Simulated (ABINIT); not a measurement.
## Hubbard response calculation, with input and output: SrVO₃ (part 1 of 4)

The run: hubbard response calculation of SrVO₃ (Pm-3m, 5 atoms in the cell). Method and program: Kohn-Sham DFT of a periodic cell, LDA, DFT+U, JTH PAW LDA v2.0, spin-polarised (ABINIT 10.8.3).

The structure derives from an entry of the Crystallography Open Database.

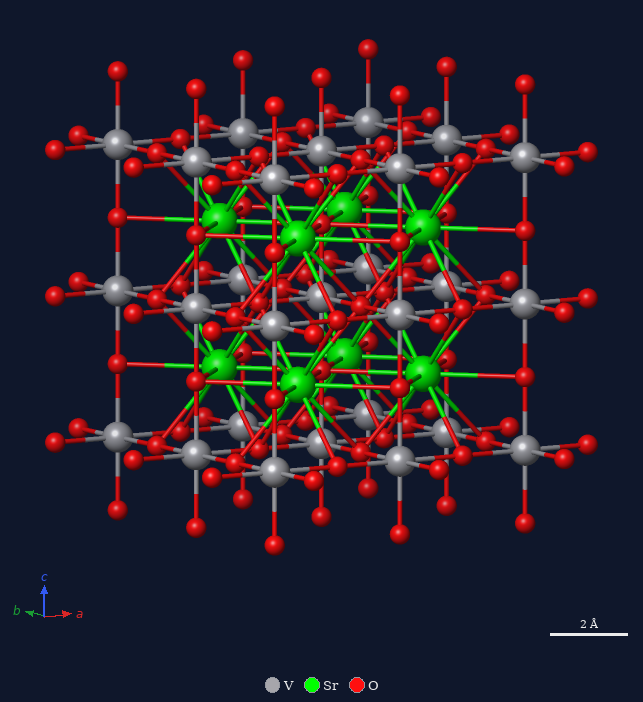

*The input geometry (ball-and-stick view of the cell of the calculation, repeated 2 × 2 × 2, seen at an oblique angle; bonded neighbours outside the cell are drawn too). An atom can appear more than once, as a periodic image.*

### Summary

| quantity | value |
| --- | --- |
| outcome | converged |
| space group (tolerance 0.01 Å) | Pm-3m (221) |
| electrons treated | 41 |
| free energy | −4138.1197 eV |
| Fermi energy | 8.035 eV |
| gap on the k-point mesh | none (metallic) |
| net moment of the cell | 0.62 μB |
| pressure | −9.34 GPa |
| largest force (length of the vector) | under 0.001 eV/Å |
| hardware | 1 thread of Intel Xeon (Sapphire Rapids), 32 GiB of memory available, shared host |
| wall time | 7.4 min |
| peak memory | 0.18 GiB |

### Remarks

Points of doubt noted for this run: cell small for linear response. The cell is under a tension of 9.3 GPa at this level, so it is not at its equilibrium volume.

### The input
```
# Datasets
ndtset 3

# Pseudopotentials
pp_dirpath "./"
pseudos "V.LDA_PW-JTH.xml, Sr.LDA_PW-JTH.xml, O.LDA_PW-JTH.xml"

# Structure
acell 3*1.0
rprim
     7.2582490721     0.0000000000     0.0000000000
     0.0000000000     7.2582490721     0.0000000000
     0.0000000000     0.0000000000     7.2582490721
ntypat 3
znucl 23 38 8
natom 5
typat 1 2 3 3 3
xred
            0.0            0.0            0.0
            1/2            1/2            1/2
            0.0            0.0            1/2
            0.0            1/2            0.0
            1/2            0.0            0.0

# Plane-wave basis
ecut 23.0
pawecutdg 45.0

# k points
kptopt 2
ngkpt 4 4 4
nshiftk 1
shiftk 0.0 0.0 0.0

# Exchange and correlation
ixc 7

# Bands and occupations
nband 26
occopt 3
tsmear 0.05 eV

# Spin
nsppol 2
spinat
     0.0000000000     0.0000000000     2.0000000000
     0.0000000000     0.0000000000     0.0000000000
     0.0000000000     0.0000000000     0.0000000000
     0.0000000000     0.0000000000     0.0000000000
     0.0000000000     0.0000000000     0.0000000000
nsym 1

# DFT+U
usepawu 1
lpawu 2 -1 -1
upawu 0.0 0.0 0.0 eV
jpawu 0.0 0.0 0.0 eV
dmatpuopt 3

# SCF cycle
nstep 120
tolvrs 1.0e-9

# Output
prteig 0
prtebands 0
prtden 0
prtwf 0

# Linear response
irdwfk 1
macro_uj 1
pawujat 1
pawujv1 -0.1 eV
pawujv2 0.05 eV
pawujv3 0.1 eV
```

### File gs.abi
```
# Pseudopotentials
pp_dirpath "./"
pseudos "V.LDA_PW-JTH.xml, Sr.LDA_PW-JTH.xml, O.LDA_PW-JTH.xml"

# Structure
acell 3*1.0
rprim
     7.2582490721     0.0000000000     0.0000000000
     0.0000000000     7.2582490721     0.0000000000
     0.0000000000     0.0000000000     7.2582490721
ntypat 3
znucl 23 38 8
natom 5
typat 1 2 3 3 3
xred
            0.0            0.0            0.0
            1/2            1/2            1/2
            0.0            0.0            1/2
            0.0            1/2            0.0
            1/2            0.0            0.0

# Plane-wave basis
ecut 23.0
pawecutdg 45.0

# k points
kptopt 2
ngkpt 4 4 4
nshiftk 1
shiftk 0.0 0.0 0.0

# Exchange and correlation
ixc 7

# Bands and occupations
nband 26
occopt 3
tsmear 0.05 eV

# Spin
nsppol 2
spinat
     0.0000000000     0.0000000000     2.0000000000
     0.0000000000     0.0000000000     0.0000000000
     0.0000000000     0.0000000000     0.0000000000
     0.0000000000     0.0000000000     0.0000000000
     0.0000000000     0.0000000000     0.0000000000
nsym 1

# DFT+U
usepawu 1
lpawu 2 -1 -1
upawu 0.0 0.0 0.0 eV
jpawu 0.0 0.0 0.0 eV
dmatpuopt 3

# SCF cycle
nstep 120
tolvrs 1.0e-9

# Output
prteig 0
prtebands 0
prtden 0
```

Launched with:
```bash
abinit gs.abi > log 2>&1
ln -s gso_WFK runi_DS1_WFK
ln -s gso_WFK runi_DS2_WFK
ln -s gso_WFK runi_DS3_WFK
abinit run.abi > log 2>&1
lruj runo_DS1_LRUJ.nc runo_DS2_LRUJ.nc runo_DS3_LRUJ.nc > lruj.log 2>&1
```

### What the program printed
```
.Version 10.8.3 of ABINIT
 DATASET    1 : space group P1 (#  1); Bravais aP (primitive triclinic)
================================================================================
 Values of the parameters that define the memory need for DATASET  1.
     intxc =       0    ionmov =       0      iscf =      17    lmnmax =      18
     lnmax =       6     mgfft =      32  mpssoang =       3    mqgrid =    3001
     natom =       5  nloc_mem =       2    nspden =       2   nspinor =       1
    nsppol =       2      nsym =       1    n1xccc =       1    ntypat =       3
    occopt =       3   xclevel =       1
       mpw =        2028          nfft =       32768          nkpt =          36
 PAW method is used; the additional fine FFT grid is defined by:
   mgfftf=        45    nfftf =     91125
================================================================================
================================================================================

 DATASET    2 : space group P1 (#  1); Bravais aP (primitive triclinic)
================================================================================
 Values of the parameters that define the memory need for DATASET  2.
     intxc =       0    ionmov =       0      iscf =      17    lmnmax =      18
     lnmax =       6     mgfft =      32  mpssoang =       3    mqgrid =    3001
     natom =       5  nloc_mem =       2    nspden =       2   nspinor =       1
    nsppol =       2      nsym =       1    n1xccc =       1    ntypat =       3
    occopt =       3   xclevel =       1
       mpw =        2028          nfft =       32768          nkpt =          36
 PAW method is used; the additional fine FFT grid is defined by:
   mgfftf=        45    nfftf =     91125
================================================================================
================================================================================

 DATASET    3 : space group P1 (#  1); Bravais aP (primitive triclinic)
================================================================================
 Values of the parameters that define the memory need for DATASET  3.
     intxc =       0    ionmov =       0      iscf =      17    lmnmax =      18
     lnmax =       6     mgfft =      32  mpssoang =       3    mqgrid =    3001
     natom =       5  nloc_mem =       2    nspden =       2   nspinor =       1
    nsppol =       2      nsym =       1    n1xccc =       1    ntypat =       3
    occopt =       3   xclevel =       1
       mpw =        2028          nfft =       32768          nkpt =          36
 PAW method is used; the additional fine FFT grid is defined by:
   mgfftf=        45    nfftf =     91125
================================================================================
================================================================================

--------------------------------------------------------------------------------
------------- Echo of variables that govern the present computation ------------
--------------------------------------------------------------------------------
 -outvars: echo values of preprocessed input variables --------
            acell      1.0000000000E+00  1.0000000000E+00  1.0000000000E+00 Bohr
              amu      5.09415000E+01  8.76200000E+01  1.59994000E+01
         atvshift1      -0.00367   -0.00367   -0.00367   -0.00367   -0.00367
                        -0.00367   -0.00367   -0.00367   -0.00367   -0.00367
                         0.00000    0.00000    0.00000    0.00000    0.00000
                         0.00000    0.00000    0.00000    0.00000    0.00000
                         0.00000    0.00000    0.00000    0.00000    0.00000
                         0.00000    0.00000    0.00000    0.00000    0.00000
                         0.00000    0.00000    0.00000    0.00000    0.00000
                         0.00000    0.00000    0.00000    0.00000    0.00000
                         0.00000    0.00000    0.00000    0.00000    0.00000
                         0.00000    0.00000    0.00000    0.00000    0.00000
         atvshift2       0.00184    0.00184    0.00184    0.00184    0.00184
                         0.00184    0.00184    0.00184    0.00184    0.00184
                         0.00000    0.00000    0.00000    0.00000    0.00000
                         0.00000    0.00000    0.00000    0.00000    0.00000
                         0.00000    0.00000    0.00000    0.00000    0.00000
                         0.00000    0.00000    0.00000    0.00000    0.00000
                         0.00000    0.00000    0.00000    0.00000    0.00000
                         0.00000    0.00000    0.00000    0.00000    0.00000
                         0.00000    0.00000    0.00000    0.00000    0.00000
                         0.00000    0.00000    0.00000    0.00000    0.00000
         atvshift3       0.00367    0.00367    0.00367    0.00367    0.00367
                         0.00367    0.00367    0.00367    0.00367    0.00367
                         0.00000    0.00000    0.00000    0.00000    0.00000
                         0.00000    0.00000    0.00000    0.00000    0.00000
                         0.00000    0.00000    0.00000    0.00000    0.00000
                         0.00000    0.00000    0.00000    0.00000    0.00000
                         0.00000    0.00000    0.00000    0.00000    0.00000
                         0.00000    0.00000    0.00000    0.00000    0.00000
                         0.00000    0.00000    0.00000    0.00000    0.00000
                         0.00000    0.00000    0.00000    0.00000    0.00000
           diemix      4.50000000E-01
        dmatpuopt           3
             ecut      2.30000000E+01 Hartree
           irdwfk           1
              ixc           7
           jdtset        1    2    3
           kptopt           2
         kptrlatt        4    0    0      0    4    0      0    0    4
          kptrlen      2.90329963E+01
            lpawu           2      -1      -1
         macro_uj        1
            natom           5
            nband          26
        natvshift        5
           ndtset           3
            ngfft          32      32      32
          ngfftdg          45      45      45
             nkpt          36
           nspden           2
           nsppol           2
            nstep         120
             nsym           1
           ntypat           3
           occopt           3
        pawecutdg      4.50000000E+01 Hartree
           pawujv1    -3.6749322176E-03 Hartree
           pawujv2     1.8374661088E-03 Hartree
           pawujv3     3.6749322176E-03 Hartree
           prtden           0
        prtebands           0
           prteig           0
            prtwf           0
            rprim      7.2582490721E+00  0.0000000000E+00  0.0000000000E+00
                       0.0000000000E+00  7.2582490721E+00  0.0000000000E+00
                       0.0000000000E+00  0.0000000000E+00  7.2582490721E+00
          spgroup           1
           spinat      0.0000000000E+00  0.0000000000E+00  2.0000000000E+00
                       0.0000000000E+00  0.0000000000E+00  0.0000000000E+00
                       0.0000000000E+00  0.0000000000E+00  0.0000000000E+00
                       0.0000000000E+00  0.0000000000E+00  0.0000000000E+00
                       0.0000000000E+00  0.0000000000E+00  0.0000000000E+00
           tolvrs      1.00000000E-09
           tsmear      1.83746611E-03 Hartree
            typat      1  2  3  3  3
          usepawu           1
           useylm           1
           xangst      0.0000000000E+00  0.0000000000E+00  0.0000000000E+00
                       1.9204499987E+00  1.9204499987E+00  1.9204499987E+00
                       0.0000000000E+00  0.0000000000E+00  1.9204499987E+00
                       0.0000000000E+00  1.9204499987E+00  0.0000000000E+00
                       1.9204499987E+00  0.0000000000E+00  0.0000000000E+00
            xcart      0.0000000000E+00  0.0000000000E+00  0.0000000000E+00
                       3.6291245361E+00  3.6291245361E+00  3.6291245361E+00
                       0.0000000000E+00  0.0000000000E+00  3.6291245361E+00
                       0.0000000000E+00  3.6291245361E+00  0.0000000000E+00
                       3.6291245361E+00  0.0000000000E+00  0.0000000000E+00
             xred      0.0000000000E+00  0.0000000000E+00  0.0000000000E+00
                       5.0000000000E-01  5.0000000000E-01  5.0000000000E-01
                       0.0000000000E+00  0.0000000000E+00  5.0000000000E-01
                       0.0000000000E+00  5.0000000000E-01  0.0000000000E+00
                       5.0000000000E-01  0.0000000000E+00  0.0000000000E+00
            znucl       23.00000   38.00000    8.00000

================================================================================

 chkinp: Checking input parameters for consistency, jdtset=   1.

 chkinp: Checking input parameters for consistency, jdtset=   2.

 chkinp: Checking input parameters for consistency, jdtset=   3.

================================================================================
== DATASET  1 ==================================================================

--- !DatasetInfo
iteration_state: {dtset: 1, }
dimensions: {natom: 5, nkpt: 36, mband: 26, nsppol: 2, nspinor: 1, nspden: 2, mpw: 2028, }
cutoff_energies: {ecut:  23.0, pawecutdg:  45.0, }
electrons: {nelect:   4.10000000E+01, charge:   0.00000000E+00, occopt:   3.00000000E+00, tsmear:   1.83746611E-03, }
meta: {optdriver: 0, ionmov: 0, optcell: 0, iscf: 17, paral_kgb: 0, }
...

 Exchange-correlation functional for the present dataset will be:
  LDA: Perdew-Wang 92 LSD fit to Ceperley-Alder data - ixc=7
  J.P.Perdew and Y.Wang, PRB 45, 13244 (1992)

 Real(R)+Recip(G) space primitive vectors, cartesian coordinates (Bohr,Bohr^-1):
 R(1)=  7.2582491  0.0000000  0.0000000  G(1)=  0.1377743  0.0000000  0.0000000
 R(2)=  0.0000000  7.2582491  0.0000000  G(2)=  0.0000000  0.1377743  0.0000000
 R(3)=  0.0000000  0.0000000  7.2582491  G(3)=  0.0000000  0.0000000  0.1377743
 Unit cell volume ucvol=  3.8238038E+02 bohr^3
 Angles (23,13,12)=  9.00000000E+01  9.00000000E+01  9.00000000E+01 degrees

 Coarse grid specifications (used for wave-functions):

 getcut: wavevector=  0.0000  0.0000  0.0000  ngfft=  32  32  32
         ecut(hartree)=     23.000   => boxcut(ratio)=   2.04216

 Fine grid specifications (used for densities):

 getcut: wavevector=  0.0000  0.0000  0.0000  ngfft=  45  45  45
         ecut(hartree)=     45.000   => boxcut(ratio)=   2.00747

--- Pseudopotential description ------------------------------------------------
- pspini: atom type   1  psp file is ./V.LDA_PW-JTH.xml
 Pseudopotential format is: paw10
 basis_size (lnmax)=  6 (lmn_size= 18), orbitals=   0   0   1   1   2   2
 Spheres core radius: rc_sph= 2.21062609
 Shapefunction is BESSEL type: shapef(r,l)=aa(1,l)*jl(q(1,l)*r)+aa(2,l)*jl(q(2,l)*r)
 Radius for shape functions =  2.01138968
 Compensation charge density is not taken into account in XC energy/potential

- pspini: atom type   2  psp file is ./Sr.LDA_PW-JTH.xml
 Pseudopotential format is: paw10
 basis_size (lnmax)=  6 (lmn_size= 18), orbitals=   0   0   1   1   2   2
 Spheres core radius: rc_sph= 2.20669967
 Shapefunction is SIN type: shapef(r)=[sin(pi*r/rshp)/(pi*r/rshp)]**2
 Radius for shape functions =  1.70850426
 Compensation charge density is not taken into account in XC energy/potential

- pspini: atom type   3  psp file is ./O.LDA_PW-JTH.xml
 Pseudopotential format is: paw10
 basis_size (lnmax)=  4 (lmn_size=  8), orbitals=   0   0   1   1
 Spheres core radius: rc_sph= 1.41465230
 Shapefunction is SIN type: shapef(r)=[sin(pi*r/rshp)/(pi*r/rshp)]**2
 Radius for shape functions =  1.20231231
 Compensation charge density is not taken into account in XC energy/potential

   2.41152588E+03                                ecore*ucvol(ha*bohr**3)
--------------------------------------------------------------------------------

-inwffil : will read wavefunctions from disk file runi_DS1_WFK

 ******************************************
 DFT+U Method used: FLL
 ******************************************

================================================================================

--- !BeginCycle
iteration_state: {dtset: 1, }
solver: {iscf: 17, nstep: 120, nline: 4, wfoptalg: 10, }
tolerances: {tolvrs: 1.00E-09, }
...

     iter   Etot(hartree)      deltaE(h)  residm     nres2   difmagsph maxmagsph
 ETOT  1  -152.08256251167    -1.521E+02 1.425E-04 2.544E-02 5.278E-01 5.278E-01
 ETOT  2  -152.08254367612     1.884E-05 1.823E-04 1.954E-02 3.370E-04 5.280E-01
 ETOT  3  -152.08251604523     2.763E-05 1.814E-04 7.733E-04 1.766E-04 5.279E-01
 ETOT  4  -152.08251938758    -3.342E-06 1.929E-04 1.283E-03 2.369E-04 5.277E-01
 ETOT  5  -152.08251792922     1.458E-06 1.844E-04 4.500E-04 6.547E-05 5.278E-01
 ETOT  6  -152.08251729282     6.364E-07 1.880E-04 3.488E-05 5.998E-05 5.278E-01
 ETOT  7  -152.08251725661     3.621E-08 1.653E-04 2.619E-06 1.134E-05 5.278E-01
 ETOT  8  -152.08251725625     3.609E-10 1.609E-04 8.931E-07 5.299E-07 5.278E-01
 ETOT  9  -152.08251725513     1.115E-09 1.328E-04 4.238E-08 1.272E-06 5.278E-01
 ETOT 10  -152.08251725511     2.191E-11 1.246E-04 1.855E-09 1.883E-07 5.278E-01
 ETOT 11  -152.08251725513    -1.521E-11 9.809E-05 8.355E-09 1.619E-06 5.278E-01
 ETOT 12  -152.08251725512     1.228E-11 8.955E-05 1.278E-10 5.038E-07 5.278E-01

 At SCF step   12       nres2   =  1.28E-10 < tolvrs=  1.00E-09 =>converged.

 Cartesian components of stress tensor (hartree/bohr^3)
  sigma(1 1)=  3.23709072E-04  sigma(3 2)=  6.48134216E-12
  sigma(2 2)=  3.23709096E-04  sigma(3 1)= -2.04287161E-12
  sigma(3 3)=  3.23709086E-04  sigma(2 1)=  9.47115012E-13
```
